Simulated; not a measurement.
## Run report: CH$_{5}$ClGaNO, molecular dynamics

- system: CH$_{5}$ClGaNO, SMILES C[O][Ga]([NH2])[Cl]
- method: RKS BLYP/6-31G*

The geometry comes from this level: PBE0-D4/def2-TZVP.

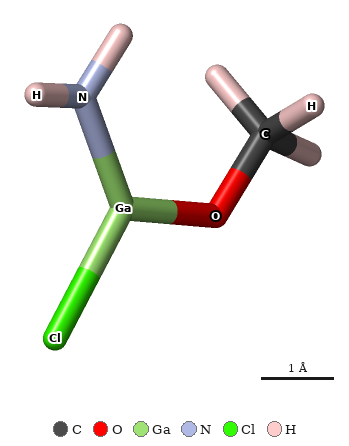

**Figure 1.** The structure as given in the input (stick view, seen at a tilt). Sticks mark near contacts.

## Summary

- outcome: finished
- mean temperature over the second half: 857 K
- trajectory: 50 steps, 50 fs
- ensemble: nvt_langevin
- temperature in the input: 1000 K
- time step: 1 fs
- potential energy (last step): −69549.4588 eV
- SCF solution under orbital rotations (last step): stable
- largest force (length of the vector) (last step): 5.087 eV/Å
- dipole moment (last step): 3.11 D
- hardware: 4 threads of Arm Neoverse V2, 23 GiB of memory available, shared host
- wall time: 62 s (CPU time 3.9 min)
- peak memory: 0.5 GiB

## Notes

So short a trajectory is not equilibrated. The logged temperature at the start can lie below the typed one, since it is counted over all degrees of freedom.

## Input
```yaml
crystal:
  periodic: [false, false, false]
  atoms:
    - {symbol: C, position_ang: [-0.168879, -0.713742, -1.568664]}
    - {symbol: O, position_ang: [-0.315054, -1.281968, -0.289854]}
    - {symbol: Ga, position_ang: [-0.081823, -0.318075, 1.179552]}
    - {symbol: N, position_ang: [0.286401, 1.446549, 1.151308]}
    - {symbol: Cl, position_ang: [-0.363164, -1.332666, 3.025250]}
    - {symbol: H, position_ang: [-0.755781, 0.205510, -1.694742]}
    - {symbol: H, position_ang: [0.878865, -0.484283, -1.801396]}
    - {symbol: H, position_ang: [-0.523424, -1.437324, -2.307839]}
    - {symbol: H, position_ang: [0.594551, 1.920238, 0.319735]}
    - {symbol: H, position_ang: [0.531409, 1.944561, 1.989751]}
basis:
  gaussian: {orbitals: "6-31G*"}
hamiltonian: {xc: {name: BLYP}}
md: {timestep: 1 fs, n_steps: 50, ensemble: nvt_langevin, temperature: 1000, initial_velocities: maxwell_boltzmann, friction: 0.01, seed: 397}
```

Run as:
```bash
dft run in.yaml --threads 4 --pin off --events-out ev --progress --plain --max-ram 10444MiB
```

## What the program printed
```
Functional definition: BLYP
  name "BLYP"
  cite "Becke, Phys. Rev. A 38, 3098 (1988) doi:10.1103/PhysRevA.38.3098"
  cite "Lee, Yang & Parr, Phys. Rev. B 37, 785 (1988) doi:10.1103/PhysRevB.37.785"
  parameter beta = 0.0042
  parameter a = 0.04918
  parameter b = 0.132
  parameter c = 0.2533
  parameter d = 0.349
  exchange = b88_x(beta = beta)
  correlation = lyp_c(a = a, b = b, c = c, d = d)
1325 factors; their error is unknown
mean field evaluation 1: about -69533.9312 eV, gradient 9.4e1 eV
mean field evaluation 2: about -69432.7980 eV, gradient 2.1e2 eV
mean field evaluation 4: about -69549.4506 eV, gradient 2.5e1 eV
mean field evaluation 8: about -69550.6736 eV, gradient 3.0e-1 eV
mean field evaluation 16: about -69550.6263 eV, gradient 1.4e-3 eV
mean field -69550.62626059 eV, -2555.9383719689 hartree, gradient 2.3e-5 eV, S^2 0.000000; 0 other end points of the search recorded, 0 dependent functions left out
the calculation of the forces begins
reference -69550.62661739 eV, -2555.9383850811 hartree; 37, 37 occupied and 72, 72 virtual orbitals, 1325 factors
md step     0: t =     0.00 fs  T =   900.0 K  F+E_penalty+E_count = -69550.62626059 eV  E_kin = 1.163340 eV  (30 SCF iters)
these checks for a lower state are left out or cut short: starts, cluster_reference, orbital_swaps, neighbouring_geometries, increment
1325 factors; their error is unknown
mean field -69550.45324530 eV, -2555.9320137745 hartree, gradient 8.3e-6 eV, S^2 0.000000; 0 other end points of the search recorded, 0 dependent functions left out
the calculation of the forces begins
reference -69550.45360152 eV, -2555.9320268652 hartree; 37, 37 occupied and 72, 72 virtual orbitals, 1325 factors
md step     1: t =     1.00 fs  T =   814.7 K  F+E_penalty+E_count = -69550.45324530 eV  E_kin = 1.053091 eV  (31 SCF iters)
[... from here on the SCF iterations and repeated set-up lines of each step are left out, up to the last step ...]
md step     2: t =     2.00 fs  T =   803.3 K  F+E_penalty+E_count = -69550.28077581 eV  E_kin = 1.038333 eV  (31 SCF iters)
md step     3: t =     3.00 fs  T =   850.0 K  F+E_penalty+E_count = -69550.30332201 eV  E_kin = 1.098735 eV  (31 SCF iters)
md step     4: t =     4.00 fs  T =   842.4 K  F+E_penalty+E_count = -69550.34750005 eV  E_kin = 1.088930 eV  (31 SCF iters)
md step     5: t =     5.00 fs  T =   801.3 K  F+E_penalty+E_count = -69550.25364060 eV  E_kin = 1.035805 eV  (31 SCF iters)
md step     6: t =     6.00 fs  T =   665.9 K  F+E_penalty+E_count = -69550.09753256 eV  E_kin = 0.860695 eV  (32 SCF iters)
md step     7: t =     7.00 fs  T =   676.0 K  F+E_penalty+E_count = -69550.02361823 eV  E_kin = 0.873827 eV  (31 SCF iters)
md step     8: t =     8.00 fs  T =   723.7 K  F+E_penalty+E_count = -69550.06594978 eV  E_kin = 0.935432 eV  (31 SCF iters)
md step     9: t =     9.00 fs  T =   791.4 K  F+E_penalty+E_count = -69550.19220244 eV  E_kin = 1.023005 eV  (31 SCF iters)
md step    10: t =    10.00 fs  T =   867.5 K  F+E_penalty+E_count = -69550.29859958 eV  E_kin = 1.121297 eV  (31 SCF iters)
md step    11: t =    11.00 fs  T =   954.5 K  F+E_penalty+E_count = -69550.33399599 eV  E_kin = 1.233794 eV  (31 SCF iters)
md step    12: t =    12.00 fs  T =   940.0 K  F+E_penalty+E_count = -69550.35186165 eV  E_kin = 1.215091 eV  (31 SCF iters)
md step    13: t =    13.00 fs  T =   995.7 K  F+E_penalty+E_count = -69550.35576603 eV  E_kin = 1.287086 eV  (31 SCF iters)
md step    14: t =    14.00 fs  T =   968.7 K  F+E_penalty+E_count = -69550.34863784 eV  E_kin = 1.252169 eV  (32 SCF iters)
md step    15: t =    15.00 fs  T =  1012.0 K  F+E_penalty+E_count = -69550.32136136 eV  E_kin = 1.308117 eV  (31 SCF iters)
md step    16: t =    16.00 fs  T =   953.5 K  F+E_penalty+E_count = -69550.24085745 eV  E_kin = 1.232514 eV  (31 SCF iters)
md step    17: t =    17.00 fs  T =   924.7 K  F+E_penalty+E_count = -69550.14442459 eV  E_kin = 1.195321 eV  (31 SCF iters)
md step    18: t =    18.00 fs  T =   844.0 K  F+E_penalty+E_count = -69550.08745105 eV  E_kin = 1.090977 eV  (31 SCF iters)
md step    19: t =    19.00 fs  T =   869.6 K  F+E_penalty+E_count = -69550.08829476 eV  E_kin = 1.124001 eV  (32 SCF iters)
md step    20: t =    20.00 fs  T =   934.6 K  F+E_penalty+E_count = -69550.07615943 eV  E_kin = 1.208118 eV  (31 SCF iters)
md step    21: t =    21.00 fs  T =   987.5 K  F+E_penalty+E_count = -69550.03367485 eV  E_kin = 1.276384 eV  (33 SCF iters)
md step    22: t =    22.00 fs  T =  1085.5 K  F+E_penalty+E_count = -69550.03204500 eV  E_kin = 1.403150 eV  (31 SCF iters)
md step    23: t =    23.00 fs  T =  1150.1 K  F+E_penalty+E_count = -69550.09207351 eV  E_kin = 1.486630 eV  (31 SCF iters)
md step    24: t =    24.00 fs  T =  1117.5 K  F+E_penalty+E_count = -69550.06547918 eV  E_kin = 1.444498 eV  (32 SCF iters)
md step    25: t =    25.00 fs  T =  1076.5 K  F+E_penalty+E_count = -69549.92037369 eV  E_kin = 1.391540 eV  (32 SCF iters)
md step    26: t =    26.00 fs  T =   952.3 K  F+E_penalty+E_count = -69549.74037309 eV  E_kin = 1.230891 eV  (34 SCF iters)
md step    27: t =    27.00 fs  T =   925.5 K  F+E_penalty+E_count = -69549.70425375 eV  E_kin = 1.196364 eV  (34 SCF iters)
md step    28: t =    28.00 fs  T =   901.3 K  F+E_penalty+E_count = -69549.80435115 eV  E_kin = 1.165035 eV  (34 SCF iters)
md step    29: t =    29.00 fs  T =   907.1 K  F+E_penalty+E_count = -69549.87526171 eV  E_kin = 1.172572 eV  (32 SCF iters)
md step    30: t =    30.00 fs  T =   814.0 K  F+E_penalty+E_count = -69549.78198518 eV  E_kin = 1.052217 eV  (33 SCF iters)
md step    31: t =    31.00 fs  T =   742.6 K  F+E_penalty+E_count = -69549.59401048 eV  E_kin = 0.959908 eV  (34 SCF iters)
md step    32: t =    32.00 fs  T =   733.2 K  F+E_penalty+E_count = -69549.50258273 eV  E_kin = 0.947771 eV  (33 SCF iters)
md step    33: t =    33.00 fs  T =   840.3 K  F+E_penalty+E_count = -69549.58298328 eV  E_kin = 1.086140 eV  (34 SCF iters)
md step    34: t =    34.00 fs  T =   919.3 K  F+E_penalty+E_count = -69549.67127867 eV  E_kin = 1.188239 eV  (34 SCF iters)
md step    35: t =    35.00 fs  T =   953.4 K  F+E_penalty+E_count = -69549.62438166 eV  E_kin = 1.232328 eV  (33 SCF iters)
md step    36: t =    36.00 fs  T =   874.1 K  F+E_penalty+E_count = -69549.48115941 eV  E_kin = 1.129843 eV  (35 SCF iters)
md step    37: t =    37.00 fs  T =   674.8 K  F+E_penalty+E_count = -69549.30969298 eV  E_kin = 0.872188 eV  (33 SCF iters)
md step    38: t =    38.00 fs  T =   646.3 K  F+E_penalty+E_count = -69549.26677135 eV  E_kin = 0.835417 eV  (35 SCF iters)
md step    39: t =    39.00 fs  T =   775.3 K  F+E_penalty+E_count = -69549.44089051 eV  E_kin = 1.002201 eV  (33 SCF iters)
md step    40: t =    40.00 fs  T =   921.3 K  F+E_penalty+E_count = -69549.60194545 eV  E_kin = 1.190826 eV  (35 SCF iters)
md step    41: t =    41.00 fs  T =   879.7 K  F+E_penalty+E_count = -69549.54415268 eV  E_kin = 1.137101 eV  (33 SCF iters)
md step    42: t =    42.00 fs  T =   798.4 K  F+E_penalty+E_count = -69549.36571730 eV  E_kin = 1.032048 eV  (32 SCF iters)
md step    43: t =    43.00 fs  T =   758.6 K  F+E_penalty+E_count = -69549.34235369 eV  E_kin = 0.980622 eV  (34 SCF iters)
md step    44: t =    44.00 fs  T =   757.5 K  F+E_penalty+E_count = -69549.42101743 eV  E_kin = 0.979170 eV  (35 SCF iters)
md step    45: t =    45.00 fs  T =   852.7 K  F+E_penalty+E_count = -69549.47338504 eV  E_kin = 1.102180 eV  (35 SCF iters)
md step    46: t =    46.00 fs  T =   901.7 K  F+E_penalty+E_count = -69549.52463862 eV  E_kin = 1.165581 eV  (34 SCF iters)
md step    47: t =    47.00 fs  T =   972.6 K  F+E_penalty+E_count = -69549.61402723 eV  E_kin = 1.257240 eV  (33 SCF iters)
md step    48: t =    48.00 fs  T =   957.7 K  F+E_penalty+E_count = -69549.61416107 eV  E_kin = 1.237954 eV  (35 SCF iters)
md step    49: t =    49.00 fs  T =   862.5 K  F+E_penalty+E_count = -69549.46378543 eV  E_kin = 1.114883 eV  (34 SCF iters)
these checks for a lower state are left out or cut short: starts, cluster_reference, orbital_swaps, neighbouring_geometries, increment
1325 factors; their error is unknown
mean field -69549.45844883 eV, -2555.8954556784 hartree, gradient 2.0e-5 eV, S^2 0.000000; 0 other end points of the search recorded, 0 dependent functions left out
the calculation of the forces begins
reference -69549.45881247 eV, -2555.8954690421 hartree; 37, 37 occupied and 72, 72 virtual orbitals, 1325 factors
1325 factors; their error is unknown
mean field evaluation 416: about -69549.4584 eV, gradient 2.2e-5 eV
mean field -69549.45844883 eV, -2555.8954556784 hartree, gradient 2.2e-5 eV, S^2 0.000000; 1 other end points of the search recorded, 0 dependent functions left out
the calculation of the forces begins
reference -69549.45881247 eV, -2555.8954690421 hartree; 37, 37 occupied and 72, 72 virtual orbitals, 1325 factors
md step    50: t =    50.00 fs  T =   893.3 K  F+E_penalty+E_count = -69549.45844883 eV  E_kin = 1.154735 eV  (33 SCF iters)
```

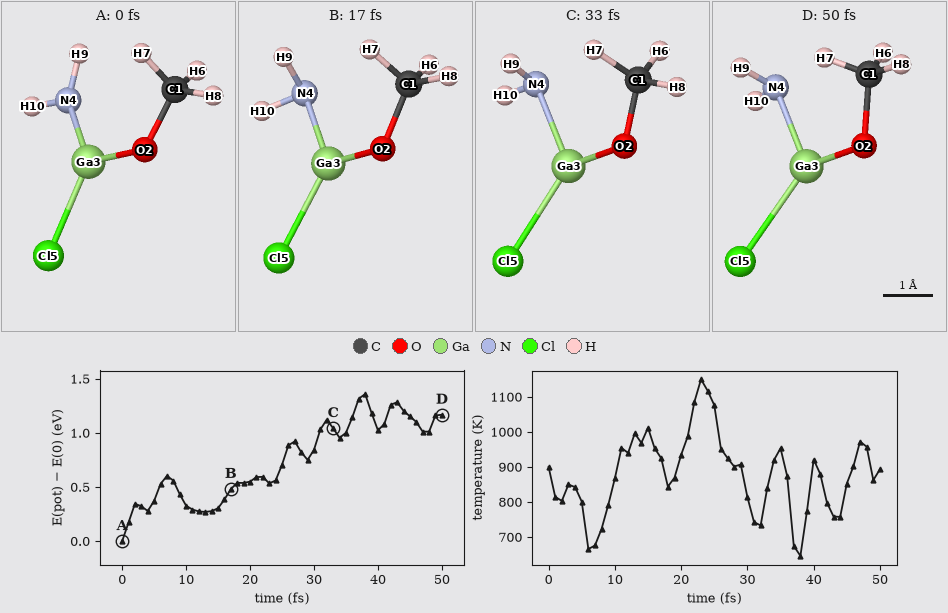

**Figure 2.** Frames of the molecular dynamics (ball-and-stick, seen at a tilt) above the curves, on which the letters mark them. The trajectory kept here has 51 frames over 50 fs. The temperature starts at 900 K, ranges from 646 to 1150 K and averages 857 K over the second half. The potential energy ends 1.168 eV above its first value. After an unweighted best fit of the last frame on the first, the root-mean-square displacement is 0.46 Å, and H9 has moved furthest (0.82 Å).

```
Total energy: -69549.45881247 eV, -2555.8954690421 hartree
Atom 0 at    -0.050619    -0.681574    -1.580506 Å, force    -4.630107     0.181101     0.762062 eV/Å
Atom 1 at    -0.658997    -1.280759    -0.345056 Å, force    -0.045700    -0.253148    -0.173311 eV/Å
Atom 2 at    -0.284634    -0.310451     1.169801 Å, force     1.447429     0.099100     0.536980 eV/Å
Atom 3 at     0.633155     1.371309     0.698392 Å, force    -3.733399     1.132215     1.979048 eV/Å
Atom 4 at     0.005438    -1.174593     3.399911 Å, force    -0.501020     0.504259    -1.539111 eV/Å
Atom 5 at    -0.436559     0.352330    -1.650987 Å, force    -0.638562    -0.285783    -0.829144 eV/Å
Atom 6 at     0.890603    -0.469064    -1.356801 Å, force     5.069050     0.120608     0.406220 eV/Å
Atom 7 at    -0.233232    -1.339546    -2.451858 Å, force     0.034753     0.218646     0.368195 eV/Å
Atom 8 at     1.586299     1.220123     0.570632 Å, force     2.715897    -0.598042    -0.190890 eV/Å
Atom 9 at     0.540640     2.053383     1.532523 Å, force     0.281657    -1.118956    -1.320048 eV/Å
Dipole moment:     0.197886     0.453741    -0.416661 e Å
```

## Trajectory as extended XYZ (Å, eV, eV/Å), 10 of the 51 frames kept, from step=0 to step=50
```
10
Properties=species:S:1:pos:R:3:forces:R:3 step=0 time_fs=0.0 energy=-69550.62626 temperature=900.0
C    -0.1689   -0.7137   -1.5687    0.0732   0.2736  -0.4609
O    -0.3151   -1.2820   -0.2899   -0.2571  -0.9474   0.1198
Ga   -0.0818   -0.3181    1.1796    0.1388   0.1739   0.0733
N     0.2864    1.4465    1.1513   -0.2357   0.2077   0.0068
Cl   -0.3632   -1.3327    3.0253   -0.1181  -0.3863   0.7081
H    -0.7558    0.2055   -1.6947   -0.1971   0.3066  -0.0928
H     0.8789   -0.4843   -1.8014    0.3534   0.0775  -0.1277
H    -0.5234   -1.4373   -2.3078   -0.1181  -0.2435  -0.2437
H     0.5946    1.9202    0.3197    0.2044   0.2619  -0.5123
H     0.5314    1.9446    1.9898    0.1563   0.2763   0.5294
10
Properties=species:S:1:pos:R:3:forces:R:3 step=6 time_fs=6.0 energy=-69550.09753 temperature=665.9
C    -0.1308   -0.7147   -1.5715   -1.7571  -0.8881  -1.4633
O    -0.3506   -1.2863   -0.3095    0.6541  -0.4691   1.7633
Ga   -0.1146   -0.2930    1.1814   -0.1470  -2.1344  -0.3060
N     0.3421    1.3897    1.0828    2.4063   4.1198  -0.6473
Cl   -0.3263   -1.3299    3.0501   -0.1665  -0.1696   0.4276
H    -0.7808    0.1851   -1.6503    0.2964   0.0436  -0.5417
H     0.9217   -0.4462   -1.9037   -0.6253  -0.5523   0.4176
H    -0.6375   -1.5755   -2.1662    1.2089   1.6148  -0.4804
H     0.9411    1.8193    0.2661   -1.4789  -1.1818   1.7829
H     0.6742    1.8283    1.9810   -0.3910  -0.3828  -0.9525
10
Properties=species:S:1:pos:R:3:forces:R:3 step=11 time_fs=11.0 energy=-69550.33400 temperature=954.5
C    -0.1383   -0.7141   -1.6139   -0.3434   0.8522   0.5883
O    -0.3706   -1.2936   -0.3010    0.4159  -0.1400  -0.1395
Ga   -0.1463   -0.2800    1.1815   -0.1414  -2.1150  -0.4569
N     0.3987    1.3943    1.0220   -1.4897   1.1163   1.8230
Cl   -0.2917   -1.3334    3.0777   -0.1770   0.0544   0.0924
H    -0.7309    0.2307   -1.7048    0.2338  -0.2814  -0.2406
H     0.9297   -0.4649   -1.9085   -0.5999  -0.4815   0.5218
H    -0.5632   -1.4608   -2.2719    0.0185  -0.2202  -0.7974
H     1.1007    1.6355    0.4032    1.9001   0.5265  -2.1533
H     0.7122    1.6680    1.9389    0.1831   0.6887   0.7620
10
Properties=species:S:1:pos:R:3:forces:R:3 step=17 time_fs=17.0 energy=-69550.14443 temperature=924.7
C    -0.1528   -0.7234   -1.6366    1.0925  -0.3663  -1.2674
O    -0.4009   -1.3025   -0.3184   -0.1995  -0.2898  -0.8656
Ga   -0.1822   -0.2717    1.1838    0.3357  -0.9664  -0.4874
N     0.4562    1.4623    0.9605    2.6045   0.6748   0.8070
Cl   -0.2480   -1.3297    3.1254   -0.2005   0.2013  -0.3182
H    -0.6738    0.2355   -1.7425   -0.0657   0.1930  -0.1207
H     0.9662   -0.5518   -1.8100   -0.9196   0.0179   0.4007
H    -0.4203   -1.3594   -2.6134   -0.1060   0.4721   2.3355
H     1.4076    1.3888    0.4067   -1.9661   0.0553   0.8601
H     0.8120    1.7028    1.9503   -0.5753   0.0082  -1.3441
10
Properties=species:S:1:pos:R:3:forces:R:3 step=22 time_fs=22.0 energy=-69550.03204 temperature=1085.5
C    -0.1623   -0.7349   -1.6586    2.3039   2.2251   1.7055
O    -0.4341   -1.3117   -0.3538   -0.6473  -0.1594   0.3576
Ga   -0.2133   -0.2672    1.1819    0.4233  -0.1037  -0.6136
N     0.5238    1.5350    0.9146   -2.8467  -1.0387  -0.3816
Cl   -0.2079   -1.3156    3.1671   -0.2016   0.2930  -0.6062
H    -0.6274    0.3018   -1.7424    0.5003  -0.9362  -0.2274
H     0.9892   -0.6631   -1.6950   -1.1420   0.4738  -0.3155
H    -0.3775   -1.3222   -2.5232   -1.0583  -1.1563  -0.4612
H     1.3615    1.2153    0.5203    2.3206  -0.4545  -1.5167
H     0.8137    1.8099    1.8166    0.3480   0.8569   2.0591
10
Properties=species:S:1:pos:R:3:forces:R:3 step=28 time_fs=28.0 energy=-69549.80435 temperature=901.3
C    -0.1171   -0.7226   -1.6378    0.0382  -1.7597  -0.4494
O    -0.4715   -1.3151   -0.3913   -0.7545   0.5590   2.3295
Ga   -0.2467   -0.2649    1.1739    0.8049   0.3002  -0.2592
N     0.5924    1.5924    0.8442    0.4039  -1.4925   1.2205
Cl   -0.1576   -1.2932    3.2375   -0.2507   0.4496  -1.0026
H    -0.4747    0.2946   -1.8059   -0.4646   0.1815  -0.2488
H     0.9678   -0.7166   -1.6260    0.7586   0.2108  -0.7776
H    -0.4881   -1.5190   -2.3817    0.4073   1.4415   0.3080
H     1.4849    1.0946    0.4683   -0.8289   1.3001   0.8297
H     0.8211    2.0306    1.8332   -0.1141  -1.1904  -1.9501
10
Properties=species:S:1:pos:R:3:forces:R:3 step=33 time_fs=33.0 energy=-69549.58298 temperature=840.3
C    -0.0733   -0.7300   -1.6070    1.3353   0.3065  -1.4091
O    -0.5097   -1.3186   -0.4000   -0.1249   0.9753   2.5027
Ga   -0.2695   -0.2759    1.1695    1.4567   0.7494  -0.0185
N     0.6464    1.5945    0.8110   -1.7068  -3.2097  -2.6719
Cl   -0.1183   -1.2693    3.2858   -0.3340   0.4988  -1.1920
H    -0.4885    0.2942   -1.9149    0.3863  -0.8966   0.7318
H     1.1281   -0.7017   -1.7213   -2.2604  -0.0781   0.1405
H    -0.5278   -1.4742   -2.2770    0.5584   0.2295  -0.9725
H     1.5495    1.2234    0.4776    0.1688   0.1422  -0.0075
H     0.8243    2.0695    1.6338    0.5207   1.2828   2.8966
10
Properties=species:S:1:pos:R:3:forces:R:3 step=39 time_fs=39.0 energy=-69549.44089 temperature=775.3
C    -0.0135   -0.7155   -1.5780   -4.8326  -1.1821  -1.5245
O    -0.5657   -1.2983   -0.3747    0.6443   0.3994   1.0013
Ga   -0.2827   -0.2936    1.1705    1.9775   1.0246   0.3577
N     0.6781    1.5411    0.7677   -2.6158   0.5567   2.3124
Cl   -0.0666   -1.2343    3.3393   -0.4337   0.5047  -1.3452
H    -0.5324    0.2043   -1.8556    0.2971   0.7667   0.3266
H     0.9901   -0.6882   -1.7815    3.2645   0.1910   0.4338
H    -0.4303   -1.3880   -2.3887    0.3945   0.0618   0.4368
H     1.6015    1.3250    0.4631    1.5060  -0.5194  -0.2709
H     0.7790    2.2048    1.6489   -0.2018  -1.8034  -1.7280
10
Properties=species:S:1:pos:R:3:forces:R:3 step=44 time_fs=44.0 energy=-69549.42102 temperature=757.5
C    -0.0324   -0.7056   -1.5872    1.1303   0.6302   0.1074
O    -0.6143   -1.2814   -0.3467    0.7359  -0.1109  -0.3513
Ga   -0.2893   -0.3020    1.1709    2.0817   1.0175   0.6444
N     0.6644    1.4737    0.7441    0.6726  -1.8676  -1.2751
Cl   -0.0301   -1.2022    3.3773   -0.4864   0.4960  -1.4668
H    -0.5759    0.2704   -1.7214    1.1045  -0.3333  -0.2541
H     1.2301   -0.6369   -1.6875   -3.1486   0.0650   0.7293
H    -0.3236   -1.3524   -2.4292   -0.1206  -0.2827   0.2071
H     1.7099    1.3051    0.4907   -1.8742  -0.1019   0.5295
H     0.6937    2.1303    1.5022   -0.0952   0.4877   1.1297
10
Properties=species:S:1:pos:R:3:forces:R:3 step=50 time_fs=50.0 energy=-69549.45845 temperature=893.3
C    -0.0506   -0.6816   -1.5805   -4.6301   0.1811   0.7621
O    -0.6590   -1.2808   -0.3451   -0.0457  -0.2531  -0.1733
Ga   -0.2846   -0.3105    1.1698    1.4474   0.0991   0.5370
N     0.6332    1.3713    0.6984   -3.7334   1.1322   1.9790
Cl    0.0054   -1.1746    3.3999   -0.5010   0.5043  -1.5391
H    -0.4366    0.3523   -1.6510   -0.6386  -0.2858  -0.8291
H     0.8906   -0.4691   -1.3568    5.0690   0.1206   0.4062
H    -0.2332   -1.3395   -2.4519    0.0348   0.2186   0.3682
H     1.5863    1.2201    0.5706    2.7159  -0.5980  -0.1909
H     0.5406    2.0534    1.5325    0.2817  -1.1190  -1.3200
```
